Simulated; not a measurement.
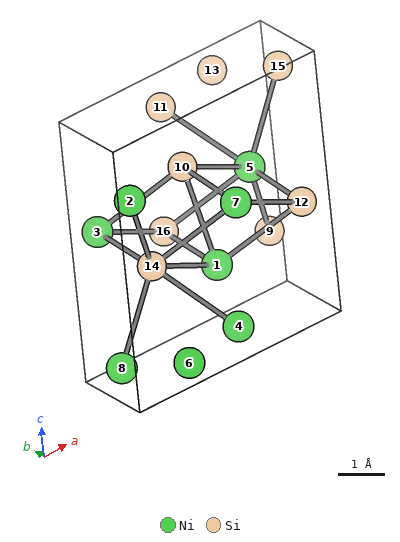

**Figure 1.** The starting structure (ball-and-stick view of the cell of the calculation, seen slightly off an axis; atoms are numbered from 1 in the order of the input). An atom can appear more than once, as a periodic image. Near neighbours in the periodic cell (some may lie outside the picture): Ni has 7 Si at 2.34 to 2.42 Å; Si has 7 Ni at 2.34 to 2.42 Å.

# NiSi: geometry relaxation (part 1 of 2)

System: NiSi (16 atoms in the cell).
Method: DFT PBEsol, scalar-relativistic, plane waves, PAW, spin-polarised.

The structure derives from an entry of the Crystallography Open Database. It belongs to a series of runs on one base structure; here: 8 of 8 Co sites taken by Ni, cell and atoms relaxed. Figures and captions count atoms from 1; the log counts them from 0 in places.

### Input file
```yaml
crystal:
  lattice:
    - [-4.4672673423, 4.4672673423, 0.0]
    - [0.0, 4.4672673423, -4.4672673423]
    - [-4.4672673423, 0.0, -4.4672673423]
  atoms:
    - { symbol: Ni, position: [0.5745316756, 0.5745316756, 0.2764049733], spin: 2.0 }
    - { symbol: Ni, position: [0.0745316756, 0.0745316756, 0.7764049733], spin: 2.0 }
    - { symbol: Ni, position: [0.0745316756, 0.7764049733, 0.5745316756], spin: 2.0 }
    - { symbol: Ni, position: [0.5745316756, 0.2764049733, 0.0745316756], spin: 2.0 }
    - { symbol: Ni, position: [0.7764049733, 0.5745316756, 0.5745316756], spin: 2.0 }
    - { symbol: Ni, position: [0.2764049733, 0.0745316756, 0.0745316756], spin: 2.0 }
    - { symbol: Ni, position: [0.5745316756, 0.0745316756, 0.5745316756], spin: 2.0 }
    - { symbol: Ni, position: [0.0745316756, 0.5745316756, 0.0745316756], spin: 2.0 }
    - { symbol: Si, position: [0.9232576352, 0.9232576352, 0.2302270945] }
    - { symbol: Si, position: [0.4232576352, 0.4232576352, 0.7302270945] }
    - { symbol: Si, position: [0.4232576352, 0.7302270945, 0.9232576352] }
    - { symbol: Si, position: [0.9232576352, 0.2302270945, 0.4232576352] }
    - { symbol: Si, position: [0.7302270945, 0.9232576352, 0.9232576352] }
    - { symbol: Si, position: [0.2302270945, 0.4232576352, 0.4232576352] }
    - { symbol: Si, position: [0.9232576352, 0.4232576352, 0.9232576352] }
    - { symbol: Si, position: [0.4232576352, 0.9232576352, 0.4232576352] }
basis:
  ecutwfc: 420
kpoints:
  mp_grid: { grid: [8, 8, 8] }
hamiltonian:
  xc: pbesol
scf:
  occupations: { method: gaussian, width: 0.1 }
output:
  forces: true
  stress: true
  eigenvalues: true
  populations: true
magnetization:
  spin_polarized: true
relax:
  adjacent_minimum: "off"
  f_tol: 0.015
  max_steps: 60
  cell: { stress_tol: 0.15 }
```

Launch command:
```bash
dft run input.yaml --threads 2 --pin off --max-ram 5120MiB --backend cpu --events-out ev --progress --plain --runs-dir out
```

### What the program printed
```
Engine: dft, x86_64-unknown-linux-gnu
Pseudopotentials: kind: paw
Pseudopotential: Ni, paw, valence charge 18, recommended cutoff 420 eV (normal), Ni.paw
Pseudopotential: Si, paw, valence charge 4, recommended cutoff 420 eV (normal), Si.paw
Functional definition: PBEsol
  exchange = pbesol_x
  correlation = pbesol_c
Crystal: 16 atoms, lattice volume = 178.302 Å³
Basis set: ecut = 420 eV, 3479 PW (Γ), exchange–correlation on 90×90×90 points (8 copies of the dense FFT grid, shifted against one another)
Bands: 116, of which v1, the nominal top of the filled ones, is band 88 counted from 1 (87 counted from 0)
Symmetry: 24 space group operations
Space group: P213 (ITA 198), of the structure as read, at distance tolerance 5.6e-5 Å
Magnetic group: BNS 198.9 (UNI 1511), of the structure as read, at distance tolerance 5.6e-5 Å
k-points: 35 of 512 (time reversal used)
Non-local potential: Ni, projectors of the file, l = 0: 3, l = 1: 2, l = 2: 3, l = 3: 1
Non-local potential: Si, projectors of the file, l = 0: 2, l = 1: 2, l = 2: 2
PAW form: soft (Blöchl's): semilocal exchange-correlation on the pseudo side does not see the compensation charge
PAW frozen core: Ni, regenerated for the run's functional, and the local potential with it (the file was generated under x = pbe(κ = 0.804, μ = 0.2195149727645171), c = pbe(β = 0.06672455060314922))
PAW frozen core: Si, regenerated for the run's functional, and the local potential with it (the file was generated under x = pbe(κ = 0.804, μ = 0.2195149727645171), c = pbe(β = 0.06672455060314922))
PAW one-centre angular grid: Ni, 590 points (default); XC on 64 Gauss nodes
PAW one-centre angular grid: Si, 110 points (default); XC on 64 Gauss nodes
Initial density: superposition of atomic densities (chi_scale 0.1, normalization cell)
Starting moments: Σ|m| = 16 μB on 8 of 16 sites
Initial wavefunctions: pseudopotential atomic-orbital guess
Functional: x = pbesol(κ = 0.804, μ = 0.12345679012345678), c = pbesol(β = 0.046)
SCF iter   1: F=—  HF=-51399.747958 eV  |F-HF|=—  |Δ(HF+E_count)|=         —  Δρ=1.15e-1 (↑1.15e-1 ↓4.05e-2)  dr2=9.62e0  dr2_m=8.80e0  M=7.836 μB ∫|m|=9.773 μB  β_m=0.30  ethr=3.10e-3  ⟨swp⟩=6.1  Hψ=31186  notcnv=0  defer=149
Mixer restart at iter 1: flushing history
preconditioner: auto → Kerker (q_TF=auto, 2.722 Å⁻¹)  [metal: Δε(μ)=0.003 eV  Ē_g=8.587 eV  σ=0.100 eV  W_gap=0.02  n_scr=58 (ndim 8)  ℏωp=29.4 eV  f_vac=0.000  D(μ)=5.50/eV (n_scr^D=50)]
spin=Collinear: Kerker preconditioning applied to the charge; magnetization (m = ρ↑ − ρ↓) channel mixes plain (no charge-response kernel on spin).
SCF iter   2: F=—  HF=-51398.344713 eV  |F-HF|=—  |Δ(HF+E_count)|=    1.40e0  Δρ=9.38e-2 (↑6.26e-2 ↓9.38e-2)  dr2=2.28e0  dr2_m=9.68e0  M=6.110 μB ∫|m|=7.768 μB  β_m=0.52  ethr=3.10e-3  ⟨swp⟩=2.0  Hψ=13065  notcnv=0  defer=1177
SCF iter   3: F=—  HF=-51408.857379 eV  |F-HF|=—  |Δ(HF+E_count)|=    1.05e1  Δρ=8.82e-2 (↑5.35e-2 ↓8.82e-2)  dr2=2.97e0  dr2_m=8.03e0  M=4.025 μB ∫|m|=5.704 μB  β_m=0.24  ethr=1.30e-3  ⟨swp⟩=2.2  Hψ=12170  notcnv=0  defer=1177
SCF iter   4: F=—  HF=-51415.916273 eV  |F-HF|=—  |Δ(HF+E_count)|=    7.06e0  Δρ=5.80e-2 (↑4.45e-2 ↓5.80e-2)  dr2=1.07e0  dr2_m=4.20e0  M=2.403 μB ∫|m|=3.820 μB  β_m=0.42  ethr=1.30e-3  ⟨swp⟩=2.6  Hψ=12358  notcnv=0  defer=1221
SCF iter   5: F=—  HF=-51419.812530 eV  |F-HF|=—  |Δ(HF+E_count)|=    3.90e0  Δρ=2.56e-2 (↑2.56e-2 ↓6.54e-3)  dr2=9.36e-1  dr2_m=2.28e-1  M=0.740 μB ∫|m|=1.180 μB  β_m=0.85  ethr=6.09e-4  ⟨swp⟩=2.7  Hψ=13657  notcnv=0  defer=1216
SCF iter   6: F=—  HF=-51419.471902 eV  |F-HF|=—  |Δ(HF+E_count)|=   3.41e-1  Δρ=2.88e-2 (↑1.21e-2 ↓2.88e-2)  dr2=2.01e0  dr2_m=1.38e-1  M=-0.505 μB ∫|m|=0.729 μB  β_m=0.92  ethr=5.32e-4  ⟨swp⟩=2.6  Hψ=12866  notcnv=0  defer=1213
SCF iter   7: F=—  HF=-51419.734867 eV  |F-HF|=—  |Δ(HF+E_count)|=         —  Δρ=9.53e-3 (↑4.21e-3 ↓9.53e-3)  dr2=4.71e-2  dr2_m=7.61e-2  M=-0.026 μB ∫|m|=0.105 μB  β_m=0.92  ethr=5.32e-4  ⟨swp⟩=2.0  Hψ=12104  notcnv=0  defer=1215
Mixer restart at iter 7: flushing history
SCF iter   8: F=—  HF=-51419.769967 eV  |F-HF|=—  |Δ(HF+E_count)|=   3.51e-2  Δρ=6.26e-3 (↑6.26e-3 ↓3.74e-3)  dr2=8.83e-2  dr2_m=2.78e-3  M=-0.005 μB ∫|m|=0.029 μB  β_m=0.85  ethr=2.68e-5  ⟨swp⟩=2.2  Hψ=15437  notcnv=0  defer=1211
SCF iter   9: F=—  HF=-51419.778941 eV  |F-HF|=—  |Δ(HF+E_count)|=   8.97e-3  Δρ=6.92e-3 (↑5.43e-3 ↓6.92e-3)  dr2=1.68e-1  dr2_m=9.32e-4  M=-0.003 μB ∫|m|=0.019 μB  β_m=0.63  ethr=2.68e-5  ⟨swp⟩=2.0  Hψ=15029  notcnv=0  defer=1211
SCF iter  10: F=—  HF=-51419.740151 eV  |F-HF|=—  |Δ(HF+E_count)|=   3.88e-2  Δρ=1.90e-4 (↑1.90e-4 ↓1.30e-4)  dr2=1.80e-4  dr2_m=5.02e-6  M=0.000 μB ∫|m|=0.005 μB  β_m=0.81  ethr=2.68e-5  ⟨swp⟩=2.0  Hψ=15137  notcnv=0  defer=1202
SCF iter  11: F=—  HF=-51419.740241 eV  |F-HF|=—  |Δ(HF+E_count)|=   9.01e-5  Δρ=2.76e-4 (↑2.76e-4 ↓2.65e-4)  dr2=3.20e-4  dr2_m=6.31e-8  M=-0.000 μB ∫|m|=0.000 μB  β_m=0.81  ethr=1.02e-7  ⟨swp⟩=2.1  Hψ=12454  notcnv=0  defer=1201
SCF iter  12: F=—  HF=-51419.740217 eV  |F-HF|=—  |Δ(HF+E_count)|=   2.37e-5  Δρ=2.54e-5 (↑1.21e-5 ↓2.54e-5)  dr2=1.37e-6  dr2_m=9.54e-8  M=-0.000 μB ∫|m|=0.000 μB  β_m=0.91  ethr=1.02e-7  ⟨swp⟩=2.0  Hψ=11094  notcnv=0  defer=1201
SCF iter  13: F=—  HF=-51419.740217 eV  |F-HF|=—  |Δ(HF+E_count)|=   1.08e-8  Δρ=7.29e-6 (↑4.15e-6 ↓7.29e-6)  dr2=1.30e-7  dr2_m=5.76e-9  M=-0.000 μB ∫|m|=0.000 μB  β_m=0.95  ethr=7.76e-10  ⟨swp⟩=2.4  Hψ=13900  notcnv=0  defer=1201
SCF iter  14: F=—  HF=-51419.740217 eV  |F-HF|=—  |Δ(HF+E_count)|=   1.90e-8  Δρ=2.05e-6 (↑1.52e-6 ↓2.05e-6)  dr2=1.76e-8  dr2_m=1.24e-10  M=0.000 μB ∫|m|=0.000 μB  β_m=0.98  ethr=7.39e-11  ⟨swp⟩=2.5  Hψ=12899  notcnv=0  defer=1201
SCF iter  15: F=-51419.740217 eV  HF=-51419.740217 eV  |F-HF|=5.02e-10  |Δ(HF+E_count)|=  1.16e-10  Δρ=3.62e-7 (↑3.62e-7 ↓3.55e-7)  dr2=6.96e-10  dr2_m=1.20e-13  M=-0.000 μB ∫|m|=0.000 μB  ethr=1.00e-11  ⟨swp⟩=8.6  Hψ=38336  notcnv=0
WARN: the starting moments were not kept: the SCF closed with an absolute magnetisation of 5.3e-7 μB, where they sum to 16 μB in size (8 sites). That is at most 0.1 of that sum. Measured as dr2_m measures the in/out step, that magnetisation stands 7.2e-15 eV from none, at or under the dr2_threshold of 1.0e-7 eV: it is no larger than a step whose dr2_m would equal this threshold. The system may hold no moment; this SCF shows only that its start led to no more than that. To try another start: raise the starting moments (crystal.atoms[].spin, magnetization.per_species, magnetization.initial_magnetization, or on a non-collinear deck that types none of these the spinor_matrix: blocks that start its atoms; where the total moment is fixed, keep their sum and leave initial_magnetization as it is; typed ones take the place of any that the run laid by itself, positive ones on a crystal's lanthanoids without a Hubbard term where scf.initial_density.shell_occupations: [] is typed) or, if the notice of its spin-set hold's release reads "site moments contracting" or "site moments show no strong build", lengthen the hold (scf.mixing.spin_hold: { on: { confirm: 4 } }). Each may lead to a state that holds a moment. A second SCF, from the converged charge density, with the starting moments and any scf.initial_density.shell_occupations laid on it anew, would have followed, and was not run: the deck does not ask for one (magnetization.retry_lost_moments is false, the default). To let it run, set magnetization.retry_lost_moments: true and run the deck again, where that key's refused combinations let it; where memory then withholds it, that run's warning says so.
SCF 1 converged in 15 iterations: F = -51419.740217 eV  dr2 = 6.96e-10
  greatest PAW one-centre occupation: 1.001 electrons in one spin orbital (limit 2), on the Ni atom at site 1 (counted from 0), in its partial waves of l = 1
relax step   1: F+E_penalty+E_count = -51419.74021686 eV  Δ(F+E_penalty+E_count) = +0.000e0 eV  max|allowed force component| = 2.766e-3 eV/Å  Δτ_max = 0.0000 Å  P = +0.101 GPa  Ω = 178.302 Å³  (15 SCF iters, dr2 threshold 1.00e-7 eV, accepted)
Initial density: handed on by an earlier stage of this run
Starting moments: Σ|m| = 16 μB on 8 of 16 sites; this step starts from the density that it was given
Initial wavefunctions: pseudopotential atomic-orbital guess (no wavefunctions were taken with the density)
iter 1 solved again at ethr=1.12e-7 eV; its pass at ethr=3.10e-3 eV (dr2=1.98e-4 eV) is discarded
SCF iter   1: F=—  HF=-51419.740104 eV  |F-HF|=—  |Δ(HF+E_count)|=         —  Δρ=2.53e-7 (↑2.53e-7 ↓2.46e-7)  dr2=2.81e-10  dr2_m=1.19e-13  M=-0.000 μB ∫|m|=0.000 μB  β_m=0.65  ethr=1.12e-7  ⟨swp⟩=3.1  Hψ=56284  notcnv=0
eigensolver tolerance schedule: the retry pair's looser diagonalisation over-reported the residual by 703622.97 of it (diagonalisation noise at an unbounded share of the residual, at the tolerance the schedule requests for it); recorded, not acted on — ethr = c·dr2/N_el stays at c = 1.0e-1
preconditioner: auto → Kerker (q_TF=auto, 2.136 Å⁻¹)  [metal: Δε(μ)=0.053 eV  Ē_g=8.790 eV  σ=0.100 eV  W_gap=0.29  n_scr=26 (ndim 8)  ℏωp=29.4 eV  f_vac=0.000  D(μ)=4.65/eV (n_scr^D=26)]
spin=Collinear: Kerker preconditioning applied to the charge; magnetization (m = ρ↑ − ρ↓) channel mixes plain (no charge-response kernel on spin).
SCF iter   2: F=—  HF=-51419.740217 eV  |F-HF|=—  |Δ(HF+E_count)|=   1.13e-4  Δρ=3.87e-7 (↑3.83e-7 ↓3.87e-7)  dr2=5.49e-10  dr2_m=2.97e-14  M=-0.000 μB ∫|m|=0.000 μB  β_m=0.30  ethr=1.00e-12  ⟨swp⟩=3.0  Hψ=19805  notcnv=0
SCF iter   3: F=-51419.740217 eV  HF=-51419.740217 eV  |F-HF|=8.73e-11  |Δ(HF+E_count)|=  1.67e-10  Δρ=1.56e-7 (↑1.56e-7 ↓1.53e-7)  dr2=1.51e-10  dr2_m=3.60e-14  M=-0.000 μB ∫|m|=0.000 μB  ethr=1.00e-12  ⟨swp⟩=4.2  Hψ=26919  notcnv=0
the starting moments were not kept: the SCF closed with an absolute magnetisation of 2.9e-7 μB, where they sum to 16 μB in size (8 sites). That is at most 0.1 of that sum. Measured as dr2_m measures the in/out step, that magnetisation stands 2.0e-15 eV from none, at or under the dr2_threshold of 1.4e-9 eV: it is no larger than a step whose dr2_m would equal this threshold.
SCF 2 converged in 3 iterations: F = -51419.740217 eV  dr2 = 1.51e-10
  greatest PAW one-centre occupation: 1.001 electrons in one spin orbital (limit 2), on the Ni atom at site 7 (counted from 0), in its partial waves of l = 1
relax step   2: F+E_penalty+E_count = -51419.74021686 eV  Δ(F+E_penalty+E_count) = -3.420e-10 eV  max|allowed force component| = 2.766e-3 eV/Å  Δτ_max = 0.0000 Å  P = +0.101 GPa  Ω = 178.302 Å³  stress off target by 1.01e-1 GPa  SCF on the basis re-selected at this cell (its energy is not comparable with the rows above)  (3 SCF iters)
```

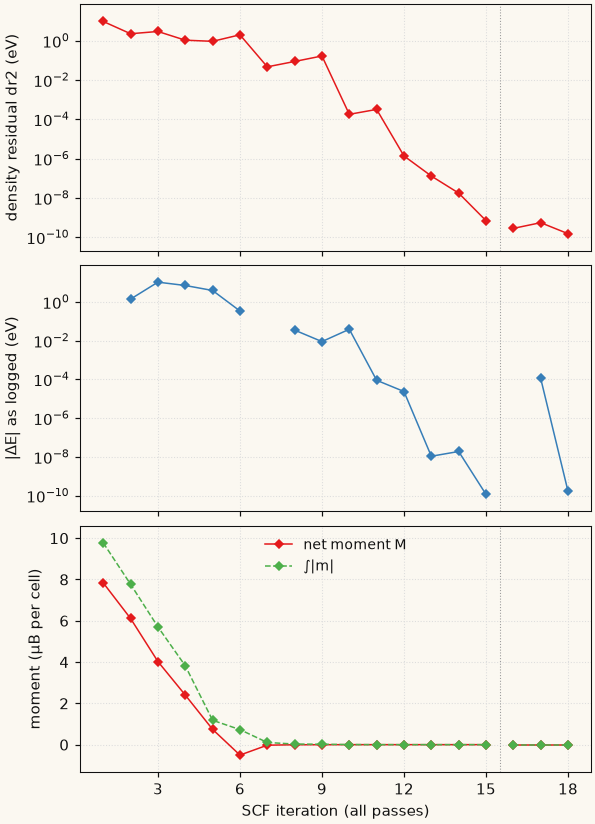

**Figure 2.** Convergence of the self-consistent field: density residual dr2, size of the energy change and magnetic moment against the SCF iteration. The dotted lines part the SCF passes of the relaxation: geometry steps, rejected trials and re-solves on a re-selected basis. The passes take 15 and 3 iterations. The net moment goes from 7.8 to 0.0 μB per cell, with excursions between −0.5 and 7.8 on the way, and ∫|m| falls to zero.

```
basis re-selected at this cell: Δ(F+E_penalty+E_count) = -3.420e-10 eV, ΔP = -0.000 GPa vs the last step (what re-selecting the basis moved, of the pressure what is left beyond the Pulay correction that the steps carried, after the strain that the cell walked since its last selection, with what the two solves' SCF thresholds leave and, on support functions, any second-order correction that the steps lacked; it is no measure of the basis error at this ecutwfc). This SCF's stress stands 1.01e-1 GPa from its target on what of the cell is left free (relax.cell.stress_tol is 1.50e-1 GPa) and its largest allowed force component is 2.77e-3 eV/Å (relax.f_tol is 1.50e-2 eV/Å): within both
SCF converged after 3 iterations
Magnetization: -0.0000 μB (88.0000 up, 88.0000 down)
Absolute magnetization: 0.0000 μB (∫|ρ↑−ρ↓|, with the PAW one-centre terms)
Spin contamination: 0.0000 ħ² per cell (⟨S²⟩ above its minimum at these occupations)
Per-site moments (μB) at R_I (Å): [(4.992215131564894e-9, 0.9656526264832442), (4.99221573943612e-9, 0.9656526264832438), (4.992215712367329e-9, 0.9656526264832438), (4.9922153288526215e-9, 0.9656526264832438), (4.992215403309915e-9, 0.9656526264832438), (4.992215795872322e-9, 0.965652626483244), (4.9922155260079566e-9, 0.9656526264832432), (4.992215691095724e-9, 0.9656526264832432), (-1.4040708116565024e-8, 0.9656526264832438), (-1.4040707738371088e-8, 0.9656526264832442), (-1.404070754993328e-8, 0.9656526264832438), (-1.4040707754885264e-8, 0.9656526264832438), (-1.4040707724263675e-8, 0.965652626483244), (-1.4040707944384453e-8, 0.9656526264832438), (-1.4040708151698013e-8, 0.9656526264832432), (-1.4040707835680736e-8, 0.9656526264832432)]
Free energy (F): -51419.740217 eV
Harris-Foulkes:  -51419.740217 eV  (|F-HF|=8.73e-11)
Internal energy: -51419.716968 eV  (E = F + TS)
E sigma→0 (E₀):  -51419.728592 eV
Entropy (-TS):   -0.023249 eV (-1.453 meV/atom)
Fermi energy:    16.855604 eV
--- Per-component energies (eV) ---
  E_band       = -2308.396101
  E_kinetic    = 2642.526855
  E_local      = -34380.386487  (includes V_loc(G=0)·N_el)
  E_nonlocal   = 5302.965429
  E_hartree    = 14822.234531
  E_xc         = -1137.694533
  E_vxc        = -1281.766787  (∫ρ·V_xc dr)
  E_paw        = -16765.614191  (= ΣΔE_a)
  E_vpaw       = -4236.205690  (= ΣTr[D̂ρ^β])
  E_aug_tail   = 0.004238  (compensation charges beyond the density's cutoff)
  E_ewald      = -21905.583606
  E_core_change = 1.830796  (= ΣΔE_core)
  E_smearing   = -0.023249  (= −TS)
  E_closure    = -0.000000  (closes the sum)
  Σ components = -51419.740217   (vs F -51419.740217, Δ=0.00e0)
--- Forces (eV/Å), atoms counted from 1 ---
  atom   1  Ni    -0.00044669    -0.00044669    -0.00044669
  atom   2  Ni    -0.00044669    -0.00044669    -0.00044669
  atom   3  Ni     0.00044669     0.00044669    -0.00044669
  atom   4  Ni     0.00044669     0.00044669    -0.00044669
  atom   5  Ni    -0.00044669     0.00044669     0.00044669
  atom   6  Ni    -0.00044669     0.00044669     0.00044669
  atom   7  Ni     0.00044669    -0.00044669     0.00044669
  atom   8  Ni     0.00044669    -0.00044669     0.00044669
  atom   9  Si    -0.00276628    -0.00276628    -0.00276628
  atom  10  Si    -0.00276628    -0.00276628    -0.00276628
  atom  11  Si     0.00276628     0.00276628    -0.00276628
  atom  12  Si     0.00276628     0.00276628    -0.00276628
  atom  13  Si    -0.00276628     0.00276628     0.00276628
  atom  14  Si    -0.00276628     0.00276628     0.00276628
  atom  15  Si     0.00276628    -0.00276628     0.00276628
  atom  16  Si     0.00276628    -0.00276628     0.00276628
  max |Σ_I F_I| component: 1.46e-16 eV/Å
```

The PBEsol cell relaxation behind this (16 atoms in its input) took 6 min of wall time on 2 threads of Intel Xeon at 2.5 GHz (Skylake/Cascade Lake), with a peak memory of 1.3 GiB. The host was shared, and the program was a development build.
